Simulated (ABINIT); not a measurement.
# Band structures of RbCl and RbBr

RbCl and RbBr in one structure type (Fm3̄m), both from a PBE calculation by ABINIT. They differ in one element alone, Cl and Br, which stand in one column of the periodic table. Each panel has its zero at its own valence-band top.

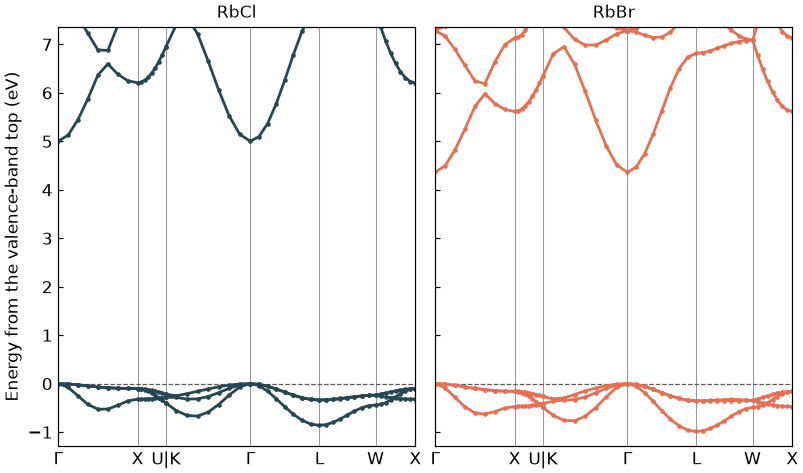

| compound | a (Å) | gap on the path (eV) | kind | valence top | conduction bottom |
| --- | --- | --- | --- | --- | --- |
| RbCl | 6.58 | 5.00 | direct | Γ | Γ |
| RbBr | 6.85 | 4.36 | direct | Γ | Γ |

From RbCl to RbBr the gap falls, from 5.00 to 4.36 eV. Both gaps are direct on this path. Spin–orbit coupling is left out, which matters most for the heaviest of them.

Measured cost of this study's runs, whether or not they are used above (ABINIT, PBE, 2 atoms), on shared hosts:

| run | formula | k-mesh | cutoff | hardware | wall time |
| --- | --- | --- | --- | --- | --- |
| SCF | RbCl | 6×6×6 | 25 Ha | 4 MPI ranks of Intel Xeon Platinum 8259CL at 2.50GHz (Skylake/Cascade Lake) | 11 s |
| bands | RbCl | – | 25 Ha | 4 MPI ranks of Intel Xeon Platinum 8259CL at 2.50GHz (Skylake/Cascade Lake) | 19 s |
| SCF | RbBr | 6×6×6 | 19 Ha | 4 MPI ranks of Arm Neoverse V1 | 5.7 s |
| bands | RbBr | – | 19 Ha | 4 MPI ranks of Arm Neoverse V1 | 8.7 s |

Each time is that of one step. Some steps read the files of earlier runs, which need not all be listed here.
